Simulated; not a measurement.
# CdSe (P6_3mc): I_Se, q = +1

Aim: the structure, spin and electronic states of I_Se in CdSe (P6_3mc) with charge +1. The model is a cell of 72 host atoms with 1 Se taken out and 1 I put in.

Calculated with an electronic-structure code; plane-wave PAW DFT, r2SCAN; relaxation and single points of a defect supercell at fixed charge in a uniform background.

### Step 1. Set-up

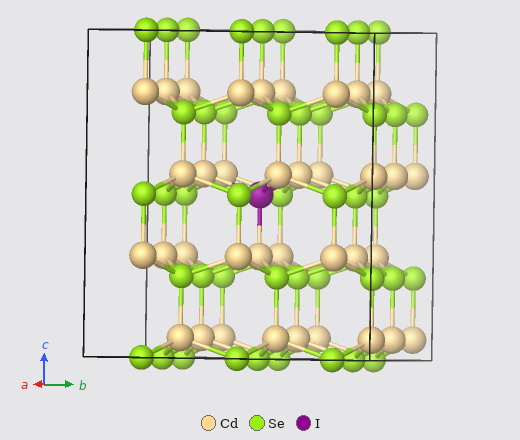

The starting structure, seen slightly off an axis (cadmium orange, selenium green, iodine purple). Some periodic images of atoms are drawn too.

The cell holds 72 atoms: 36 Cd, 35 Se and 1 I. Its edges and angles: a = 13.023 Å, b = 13.023 Å, c = 14.159 Å, α = 90.0°, β = 90.0°, γ = 120.0°. It derives from CdSe (space group P6_3mc). Nearest the centre at fractional (0.556, 0.444, 0.438): I36 at 0.00 Å, Cd29 at 2.66 Å, Cd61 at 2.66 Å, Cd37 at 2.66 Å, Cd34 at 2.66 Å, Se27 at 4.34 Å, Se31 at 4.34 Å, Se59 at 4.34 Å. The cell carries charge +1.

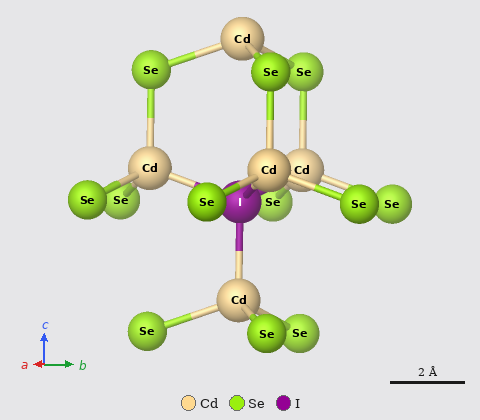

The atoms within 5 Å of the centre.

Coordinates:

```xyz
72
Lattice="13.0227 0.0000 0.0000 -6.5113 11.2780 0.0000 0.0000 0.0000 14.1593" Properties=species:S:1:pos:R:3 pbc="T T T"
Cd    0.0000    2.5062    0.0004
Cd    2.1704    1.2531    3.5402
Se    0.0000    2.5062    2.6615
Se    2.1704    1.2531    6.2014
Cd    0.0000    2.5062    7.0801
Cd    2.1704    1.2531   10.6199
Se    0.0000    2.5062    9.7412
Se    2.1704    1.2531   13.2810
Cd   -2.1704    6.2655    0.0004
Cd    0.0000    5.0124    3.5402
Se   -2.1704    6.2655    2.6615
Se    0.0000    5.0124    6.2014
Cd   -2.1704    6.2655    7.0801
Cd    0.0000    5.0124   10.6199
Se   -2.1704    6.2655    9.7412
Se    0.0000    5.0124   13.2810
Cd   -4.3409   10.0249    0.0004
Cd   -2.1704    8.7718    3.5402
Se   -4.3409   10.0249    2.6615
Se   -2.1704    8.7718    6.2014
Cd   -4.3409   10.0249    7.0801
Cd   -2.1704    8.7718   10.6199
Se   -4.3409   10.0249    9.7412
Se   -2.1704    8.7718   13.2810
Cd    4.3409    2.5062    0.0004
Cd    6.5113    1.2531    3.5402
Se    4.3409    2.5062    2.6615
Se    6.5113    1.2531    6.2014
Cd    4.3409    2.5062    7.0801
Cd    6.5113    1.2531   10.6199
Se    4.3409    2.5062    9.7412
Se    6.5113    1.2531   13.2810
Cd    2.1704    6.2655    0.0004
Cd    4.3409    5.0124    3.5402
Se    2.1704    6.2655    2.6615
I     4.3409    5.0124    6.2014
Cd    2.1704    6.2655    7.0801
Cd    4.3409    5.0124   10.6199
Se    2.1704    6.2655    9.7412
Se    4.3409    5.0124   13.2810
Cd    0.0000   10.0249    0.0004
Cd    2.1704    8.7718    3.5402
Se    0.0000   10.0249    2.6615
Se    2.1704    8.7718    6.2014
Cd    0.0000   10.0249    7.0801
Cd    2.1704    8.7718   10.6199
Se    0.0000   10.0249    9.7412
Se    2.1704    8.7718   13.2810
Cd    8.6818    2.5062    0.0004
Cd   10.8522    1.2531    3.5402
Se    8.6818    2.5062    2.6615
Se   10.8522    1.2531    6.2014
Cd    8.6818    2.5062    7.0801
Cd   10.8522    1.2531   10.6199
Se    8.6818    2.5062    9.7412
Se   10.8522    1.2531   13.2810
Cd    6.5113    6.2655    0.0004
Cd    8.6818    5.0124    3.5402
Se    6.5113    6.2655    2.6615
Se    8.6818    5.0124    6.2014
Cd    6.5113    6.2655    7.0801
Cd    8.6818    5.0124   10.6199
Se    6.5113    6.2655    9.7412
Se    8.6818    5.0124   13.2810
Cd    4.3409   10.0249    0.0004
Cd    6.5113    8.7718    3.5402
Se    4.3409   10.0249    2.6615
Se    6.5113    8.7718    6.2014
Cd    4.3409   10.0249    7.0801
Cd    6.5113    8.7718   10.6199
Se    4.3409   10.0249    9.7412
Se    6.5113    8.7718   13.2810
```

Screening for the image-charge correction: ε∞ = (8.02, 8.02, 8.09), ε0 = (11.43, 11.43, 12.09), computed on the host (DFPT, PBEsol, on the r2SCAN cell), and a cell off the functional's own equilibrium shifts the ionic part.

The cell's shortest repeat is 13.0 Å.

### Step 2. Relaxing the atoms, r2SCAN

Random displacements of about 0.05 Å break the site symmetry at the start, so that the relaxation can reach a distorted minimum if there is one. Forces are taken at one point at (¼, ¼, ¼). The cell holds 1 electron fewer than the neutral one, with a uniform background that keeps it neutral on the whole.

Contents of qp1.relax/input.yaml:

```yaml
crystal:
  lattice:
    - [4.34089859, 0.0, 0.0]
    - [-2.1704493, 3.75932846, 0.0]
    - [0.0, 0.0, 7.07966368]
  atoms:
    - { symbol: Cd, position: [0.33333333, 0.66666667, 5.722e-05] }
    - { symbol: Cd, position: [0.66666667, 0.33333333, 0.50005722] }
    - { symbol: Se, position: [0.33333333, 0.66666667, 0.37594278] }
    - { symbol: Se, position: [0.66666667, 0.33333333, 0.87594278] }
  supercell: [3, 3, 2]
  defects: [{ substitution: { at: 35, symbol: I } }]
total_charge: 1
basis:
  ecutwfc: 500
  xc_grid: 2
hamiltonian:
  xc: r2scan
  pseudopotentials: { kind: paw, paw: { folder: soft_1 } }
kpoints:
  mp_grid: { grid: [1, 1, 1], shift: [0.25, 0.25, 0.25] }
scf:
  occupations: { method: fixed }
  max_iter: 100
output:
  forces: true
  charged_corrections:
    epsilon: [8.02, 8.02, 8.09]
    static_epsilon: [11.43, 11.43, 12.09]
relax:
  f_tol: 0.02
  max_steps: 80
  random_displacement: { amplitude: 0.05, seed: 5262 }
checkpoint:
  write: "../qp1.relax.run"
  compress: false
  write_wavefunctions: true
  write_every: 100000
```

Launch:

```console
dft run input.yaml --threads 6 --pin off --max-ram 37683MiB --backend cuda --events-out ev --progress --plain --runs-dir out
```

Numbers of over 12 decimals in the logs are rounded to 6 here.

Log:

```text
[... repeated set-up lines and file paths are left out, and long positions are rounded to six places ...]
Engine: dft, x86_64-unknown-linux-gnu
Pseudopotentials: kind: paw
Pseudopotential: Cd, paw, valence charge 20, recommended cutoff 500 eV (meta_gga), soft_1/Cd.paw
Pseudopotential: Se, paw, valence charge 16, recommended cutoff 500 eV (meta_gga), soft_1/Se.paw
Pseudopotential: I, paw, valence charge 17, recommended cutoff 500 eV (meta_gga), soft_1/I.paw
Functional definition: r2SCAN
  parameter k0 = 0.174
  parameter k1 = 0.065
  parameter a1 = 4.9479
  exchange = r2scan_x(k0 = k0, k1 = k1, a1 = a1)
  correlation = r2scan_c
device memory: the entry about to start is reckoned to put 11.1 GiB on a device that reports 72.9 GiB free
GPU FFT provider: cuFFT
GPU libraries: cuBLAS 13.8.2, cuFFT 12.4.0, cuSOLVER 12.3.4
Crystal: 72 atoms, lattice volume = 2079.577 Å³
Basis set: ecut = 500 eV, 52785 PW (Γ), exchange–correlation on 192×192×216 points (8 copies of the dense FFT grid, shifted against one another)
Bands: 778, of which v1, the nominal top of the filled ones, is band 648 counted from 1 (647 counted from 0)
Symmetry: 1 space group operations
k-points: 1
Non-local potential: Cd, projectors of the file, l = 0: 3, l = 1: 2, l = 2: 2, l = 3: 1
Non-local potential: Se, projectors of the file, l = 0: 2, l = 1: 2, l = 2: 3, l = 3: 1
Non-local potential: I, projectors of the file, l = 0: 2, l = 1: 2, l = 2: 2, l = 3: 1
PAW form: soft (Blöchl's): semilocal exchange-correlation on the pseudo side does not see the compensation charge
PAW frozen core: Cd, regenerated for the run's functional (the file was generated under x = pbe(κ = 0.804, μ = 0.219515), c = pbe(β = 0.066725))
PAW frozen core: Se, regenerated for the run's functional (the file was generated under x = pbe(κ = 0.804, μ = 0.219515), c = pbe(β = 0.066725))
PAW frozen core: I, regenerated for the run's functional (the file was generated under x = pbe(κ = 0.804, μ = 0.219515), c = pbe(β = 0.066725))
PAW one-centre angular grid: Cd, 590 points (default); XC on 160 Gauss nodes
PAW one-centre angular grid: Se, 590 points (default); XC on 160 Gauss nodes
PAW one-centre angular grid: I, 590 points (default); XC on 160 Gauss nodes
Initial density: superposition of atomic densities (chi_scale 0.1, normalization cell, long waves kept (reshape's long-wave potential 0.09 eV rms))
Initial wavefunctions: pseudopotential atomic-orbital guess
GPU buffer pool allocated for 995328 grid points (all kernels)
GPU transforms: local potential and band sums: pruned to the plane-wave sphere, on 96×96×108
Functional: x = r2scan, c = r2scan; τ floored in thin density (d = 2e-4 eV/Å³)
SCF iter   1: F=—  HF=-496999.116730 eV  |F-HF|=—  |Δ(HF+E_count)|=         —  Δρ=5.31e-2  dr2=6.06e1  dr2_τ=1.03e-1  ethr=3.10e-3  ⟨swp⟩=5.0  Hψ=2133  notcnv=0  defer=123
preconditioner: auto → Resta (q_TF=auto, 2.522 Å⁻¹)  ε∞=3.4  [insulator: Δε(μ)=2.247 eV  Ē_g=13.260 eV  n_scr=562 (ndim 8)  ℏωp=20.7 eV  f_vac=0.171  ε∞_Penn≈3.4]
SCF iter   2: F=—  HF=-496982.083800 eV  |F-HF|=—  |Δ(HF+E_count)|=    1.70e1  Δρ=1.97e-2  dr2=6.73e0  dr2_τ=5.64e-1  ethr=3.10e-3  ⟨swp⟩=3.0  Hψ=1201  notcnv=0  defer=126
SCF iter   3: F=—  HF=-496981.255393 eV  |F-HF|=—  |Δ(HF+E_count)|=   8.28e-1  Δρ=8.18e-3  dr2=1.03e0  dr2_τ=1.12e-2  ethr=5.19e-4  ⟨swp⟩=4.0  Hψ=1096  notcnv=0  defer=128
SCF iter   4: F=—  HF=-496981.287374 eV  |F-HF|=—  |Δ(HF+E_count)|=   3.20e-2  Δρ=1.41e-3  dr2=7.62e-2  dr2_τ=1.23e-3  ethr=7.98e-5  ⟨swp⟩=4.0  Hψ=1375  notcnv=0  defer=128
SCF iter   5: F=—  HF=-496981.274829 eV  |F-HF|=—  |Δ(HF+E_count)|=   1.25e-2  Δρ=7.39e-4  dr2=1.36e-2  dr2_τ=5.05e-4  ethr=5.88e-6  ⟨swp⟩=3.0  Hψ=1155  notcnv=0  defer=128
SCF iter   6: F=—  HF=-496981.268397 eV  |F-HF|=—  |Δ(HF+E_count)|=   6.43e-3  Δρ=2.23e-4  dr2=1.49e-3  dr2_τ=4.23e-5  ethr=1.05e-6  ⟨swp⟩=3.0  Hψ=979  notcnv=0  defer=128
SCF iter   7: F=—  HF=-496981.298329 eV  |F-HF|=—  |Δ(HF+E_count)|=   2.99e-2  Δρ=5.39e-5  dr2=9.16e-5  dr2_τ=1.76e-6  ethr=1.15e-7  ⟨swp⟩=2.0  Hψ=1282  notcnv=0  defer=128
SCF iter   8: F=—  HF=-496981.298381 eV  |F-HF|=—  |Δ(HF+E_count)|=   5.24e-5  Δρ=2.12e-5  dr2=1.53e-5  dr2_τ=4.37e-7  ethr=7.72e-10  ⟨swp⟩=5.0  Hψ=2684  notcnv=0
SCF iter   9: F=-496981.298380 eV  HF=-496981.298380 eV  |F-HF|=2.65e-7  |Δ(HF+E_count)|=   1.54e-6  Δρ=6.80e-6  dr2=1.25e-6  dr2_τ=5.13e-8  ethr=7.72e-10  ⟨swp⟩=4.0  Hψ=2582  notcnv=0
SCF 1 converged in 9 iterations: F = -496981.298380 eV  dr2 = 1.25e-6
  greatest PAW one-centre occupation: 1.002 electrons in one spin orbital (limit 2), on the Cd atom at site 60 (counted from 0), in its partial waves of l = 0
relax step   1: F+E_penalty+E_count = -496981.29837956 eV  Δ(F+E_penalty+E_count) = +0.000e0 eV  max|allowed force component| = 2.350e0 eV/Å  Δτ_max = 0.0000 Å  (9 SCF iters, dr2 threshold 1.00e-5 eV, accepted)
[... the SCF cycles and remarks between the steps are left out from here to the last step ...]
relax step   2: F+E_penalty+E_count = -496982.71428240 eV  Δ(F+E_penalty+E_count) = -1.416e0 eV  max|allowed force component| = 7.261e-1 eV/Å  Δτ_max = 0.1949 Å  (6 SCF iters, dr2 threshold 1.00e-4 eV, accepted)
relax step   3: F+E_penalty+E_count = -496983.09016270 eV  Δ(F+E_penalty+E_count) = -3.759e-1 eV  max|allowed force component| = 1.167e-1 eV/Å  Δτ_max = 0.2000 Å  (7 SCF iters, dr2 threshold 3.30e-5 eV, accepted)
relax step   4: F+E_penalty+E_count = -496983.10121997 eV  Δ(F+E_penalty+E_count) = -1.106e-2 eV  max|allowed force component| = 2.854e-2 eV/Å  Δτ_max = 0.0540 Å  (8 SCF iters, dr2 threshold 8.51e-7 eV, accepted)
SCF iter   1: F=—  HF=-496983.004287 eV  |F-HF|=—  |Δ(HF+E_count)|=         —  Δρ=6.53e-4  dr2=9.50e-3  dr2_τ=1.31e-1  ethr=6.23e-6  ⟨swp⟩=5.0  Hψ=1819  notcnv=0  defer=128
SCF iter   2: F=—  HF=-496983.074063 eV  |F-HF|=—  |Δ(HF+E_count)|=   6.98e-2  Δρ=2.53e-4  dr2=6.00e-4  dr2_τ=1.29e-4  ethr=7.33e-7  ⟨swp⟩=3.0  Hψ=1515  notcnv=0  defer=128
SCF iter   3: F=—  HF=-496983.074091 eV  |F-HF|=—  |Δ(HF+E_count)|=   2.84e-5  Δρ=1.21e-4  dr2=1.54e-4  dr2_τ=2.08e-5  ethr=4.63e-8  ⟨swp⟩=2.0  Hψ=1300  notcnv=0  defer=128
SCF iter   4: F=—  HF=-496983.102437 eV  |F-HF|=—  |Δ(HF+E_count)|=   2.83e-2  Δρ=4.33e-5  dr2=3.64e-5  dr2_τ=1.46e-6  ethr=1.19e-8  ⟨swp⟩=2.0  Hψ=1300  notcnv=0  defer=128
SCF iter   5: F=—  HF=-496983.102448 eV  |F-HF|=—  |Δ(HF+E_count)|=   1.18e-5  Δρ=1.48e-5  dr2=6.37e-6  dr2_τ=5.36e-8  ethr=2.81e-9  ⟨swp⟩=2.0  Hψ=1300  notcnv=0  defer=128
SCF iter   6: F=—  HF=-496983.102448 eV  |F-HF|=—  |Δ(HF+E_count)|=   2.67e-7  Δρ=7.70e-6  dr2=1.55e-6  dr2_τ=7.73e-9  ethr=4.92e-10  ⟨swp⟩=2.0  Hψ=1300  notcnv=0  defer=128
SCF iter   7: F=—  HF=-496983.102448 eV  |F-HF|=—  |Δ(HF+E_count)|=   3.02e-8  Δρ=2.25e-6  dr2=1.25e-7  dr2_τ=1.83e-9  ethr=1.19e-10  ⟨swp⟩=2.0  Hψ=1297  notcnv=0  defer=128
SCF iter   8: F=-496983.102448 eV  HF=-496983.102448 eV  |F-HF|=3.84e-9  |Δ(HF+E_count)|=   6.52e-9  Δρ=5.44e-7  dr2=6.60e-9  dr2_τ=1.66e-10  ethr=7.72e-12  ⟨swp⟩=4.0  Hψ=2123  notcnv=0
SCF 5 converged in 8 iterations: F = -496983.102448 eV  dr2 = 6.60e-9
relax step   5: F+E_penalty+E_count = -496983.10244800 eV  Δ(F+E_penalty+E_count) = -1.228e-3 eV  max|allowed force component| = 1.114e-2 eV/Å  Δτ_max = 0.0153 Å  (8 SCF iters, accepted)
NSCF: frozen V_eff on 1 k-points
the band table was solved once a step of the walk had ended and its energy, with any forces and stress, was formed, with the checks that follow a solve (3130 applications of the Hamiltonian). They found nothing against the state; [...]
iter 1 solved again at ethr=1.00e-12 eV; its pass at ethr=3.10e-3 eV (dr2=6.62e-9 eV) is discarded
SCF iter   1: F=—  HF=-496983.102448 eV  |F-HF|=—  |Δ(HF+E_count)|=         —  Δρ=5.41e-7  dr2=6.53e-9  dr2_τ=1.65e-10  ethr=1.00e-12  ⟨swp⟩=2.0  Hψ=2807  notcnv=0
SCF iter   2: F=-496983.102448 eV  HF=-496983.102448 eV  |F-HF|=1.16e-10  |Δ(HF+E_count)|=  8.15e-10  Δρ=2.37e-7  dr2=1.72e-9  dr2_τ=6.17e-11  ethr=1.00e-12  ⟨swp⟩=3.0  Hψ=1517  notcnv=0
SCF 6 converged in 2 iterations: F = -496983.102448 eV  dr2 = 1.72e-9
NSCF: frozen V_eff on 1 k-points
the band table was solved once a step of the walk had ended and its energy, with any forces and stress, was formed, with the checks that follow a solve (2414 applications of the Hamiltonian). They found nothing against the state; [...]
SCF converged after 2 iterations
Free energy (F): -496983.102448 eV
Harris-Foulkes:  -496983.102448 eV  (|F-HF|=1.16e-10)
Internal energy: -496983.102448 eV  (E = F + TS)
E sigma→0 (E₀):  -496983.102448 eV
Fermi energy:    6.485736 eV
--- Per-component energies (eV) ---
  E_band       = -33951.464413
  E_kinetic    = 19894.426366
  E_local      = -240794.666023  (includes V_loc(G=0)·N_el)
  E_nonlocal   = -7902.407561
  E_hartree    = 116832.064163
  E_xc         = -8268.271282
  E_vxc        = -11302.999799  (∫ρ·V_xc dr)
  E_paw        = -228161.057223  (= ΣΔE_a)
  E_vpaw       = -28220.361851  (= ΣTr[D̂ρ^β])
  E_aug_tail   = -0.000456  (compensation charges beyond the density's cutoff)
  E_vtau       = 710.417662  (kinetic-family band-sum trace: ∫τ·v_τ [+ j·A + Jᵃ·Aᵃ] dr)
  E_ewald      = -148501.165391
  E_core_change = -82.025040  (= ΣΔE_core)
  E_smearing   = -0.000000  (= −TS)
  E_closure    = 0.000000  (closes the sum)
  E_deformation_potential = 12.607234  (in the stress; not in F)
  Σ components = -496983.102448   (vs F -496983.102448, Δ=0.00e0)
--- Forces (eV/Å), atoms counted from 1 ---
  atom   1  Cd     0.00123881     0.00065276     0.00521266
  atom   2  Cd     0.00172001    -0.00127270     0.00642122
  [... 24 atoms left out ...]
  atom  27  Se     0.00011304    -0.00225565    -0.00847280
  [... 1 atom left out ...]
  atom  29  Cd    -0.00078260    -0.00442293    -0.00907676
  [... 1 atom left out ...]
  atom  31  Se     0.00071191     0.00054875     0.00927160
  [... 2 atoms left out ...]
  atom  34  Cd     0.00002198     0.00065592     0.00864444
  [... 1 atom left out ...]
  atom  36  I     -0.00268741    -0.00044994    -0.00507699
  atom  37  Cd    -0.00509977     0.00449678    -0.00748405
  [... 1 atom left out ...]
  atom  39  Se    -0.00097789    -0.00065656     0.00717673
  [... 19 atoms left out ...]
  atom  59  Se     0.00179193     0.00044913    -0.00855484
  [... 1 atom left out ...]
  atom  61  Cd     0.00525486     0.00577886    -0.00684100
  [... 1 atom left out ...]
  atom  63  Se    -0.00137009    -0.00326752     0.01001914
  [... 9 atoms left out ...]
  max |Σ_I F_I| component: 4.20e-3 eV/Å
--- Charged-cell corrections in eV (Makov–Payne, q = +1.000 e, ε = [11.430, 11.430, 12.090]) ---
  F (periodic)     = -496983.102448  (uncorrected; the corrections below are reported, never added to it)
  E_corr1          = +0.137775  (monopole, q²α_M/2ε̄L, of the cell on which ε is isotropic)
  F Makov-Payne    = -496982.964672  (F + E_corr1; no measured alignment; for a localised charge, not one spread in a band: unchecked)
  no potential alignment in this run, which stands beside a crystal: run the host's input off dft write-host-input, and read the two finished runs by dft place-levels (neither reads a slab, a wire or a sheet, whose cell leaves a vacuum)
--- Band table (eV) ---
  k-point 0: bands = ["-97.9037", "-97.9018", "-97.9004", "-97.8904", [... 770 left out ...] "15.0885", "15.0959", "15.1139", "15.1320"]
--- Relaxed structure (5 steps of the walk, 5 accepted, 0 SCFs on fresh bases) ---
  F+E_penalty+E_count = -496983.10244800 eV   max|allowed force component| = 1.114e-2 eV/Å
  atoms:
    - { symbol: Cd, position: [0.110346, 0.223049, -4.896833545144121e-5] }
    - { symbol: Cd, position: [0.221457, 0.110444, 0.247969] }
    [... 24 atoms left out ...]
    - { symbol: Se, position: [0.443036, 0.218138, 0.185723] }
    [... 1 atom left out ...]
    - { symbol: Cd, position: [0.430627, 0.195759, 0.508534] }
    [... 1 atom left out ...]
    - { symbol: Se, position: [0.444563, 0.220997, 0.691963] }
    [... 2 atoms left out ...]
    - { symbol: Cd, position: [0.556829, 0.444371, 0.221392] }
    [... 1 atom left out ...]
    - { symbol: I, position: [0.555904, 0.445186, 0.436878] }
    - { symbol: Cd, position: [0.430474, 0.570784, 0.508847] }
    [... 1 atom left out ...]
    - { symbol: Se, position: [0.444726, 0.556568, 0.691972] }
    [... 19 atoms left out ...]
    - { symbol: Se, position: [0.783085, 0.558275, 0.185789] }
    [... 1 atom left out ...]
    - { symbol: Cd, position: [0.805174, 0.570406, 0.508452] }
    [... 1 atom left out ...]
    - { symbol: Se, position: [0.780289, 0.556804, 0.691936] }
    [... 9 atoms left out ...]
```

The job ended after 24 s (1 × NVIDIA H100 80GB HBM3 with 6 threads of AMD EPYC 7R13 (Zen 3), shared host; peak memory 4.1 GiB).

Relaxation path:

```tsv
step	energy less that of the first step (eV)	largest force component (eV/Å)
1	0.0000	2.3496
2	-1.4159	0.7261
3	-1.7918	0.1167
4	-1.8028	0.0285
5	-1.8041	0.0111
```

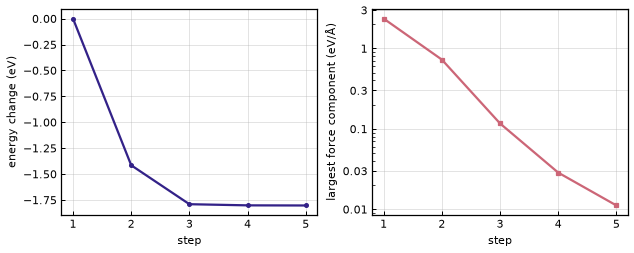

Energy and largest force along the relaxation.

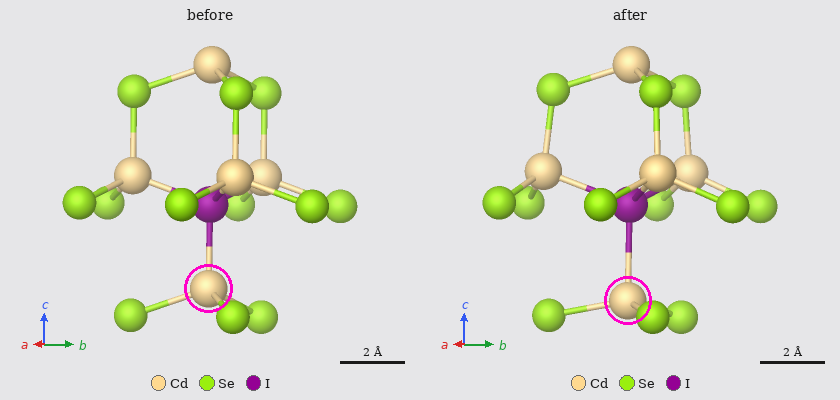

Before and after: the atoms that start within 5 Å of the centre. Cd34, which moves most, is ringed if it is among them.

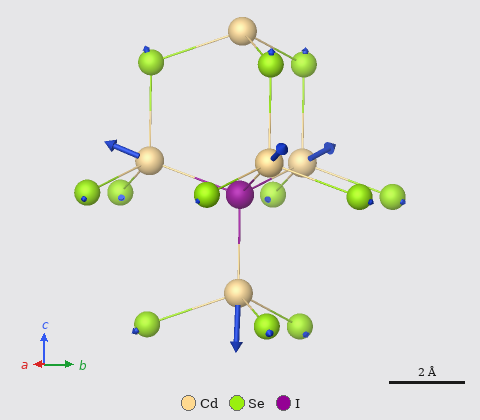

Displacements in the relaxation from the typed sites near the centre, exaggerated, the mean shift taken out; the longest in the cell stands for 0.41 Å.

The atoms that moved most (Å, from the sites as typed, ahead of the random displacement, the mean shift of all atoms taken out):

```tsv
atom	dx	dy	dz	length
Cd34	0.013	-0.008	-0.406	0.406
Cd37	-0.285	0.164	0.125	0.352
Cd29	-0.011	-0.306	0.120	0.329
Cd61	0.256	0.160	0.119	0.325
Se27	0.004	-0.053	-0.032	0.062
Se59	0.048	0.023	-0.031	0.062
Se31	0.006	-0.021	0.056	0.060
Se63	0.021	0.007	0.056	0.060
```

The largest force component ends at 0.0111 eV/Å, within the tolerance of 0.02 eV/Å. The energy fell by 1.80 eV, counted from the randomly displaced start.

Neighbours of I36 at the end:

```tsv
atom	distance (Å)
Cd61	2.988
Cd29	2.990
Cd37	3.009
Cd34	3.051
Se28	4.361
Se60	4.361
Se4	4.366
Se68	4.367
Se44	4.367
Se12	4.368
Se35	4.368
Se27	4.382
Se59	4.382
Se39	4.398
Se31	4.409
Se63	4.410
```

(Continued in part 2 of 2.)

[Logs are printed without paths, hosts, clocks, repeated set-up lines and the standing remarks that a program may print on its own settings, such as how far it seeks lower states.]

[Hosts, paths, dates, database ids (printed as entryN), source tags and the programs' standing remarks are cut or masked in the printed files.]

[A defect's name tells the site on which it was built; relaxed atoms can leave that site.]

[For some hosts the program warned that the k-mesh of the response run may be too coarse for force constants and the static dielectric constant; such warnings are not shown here.]
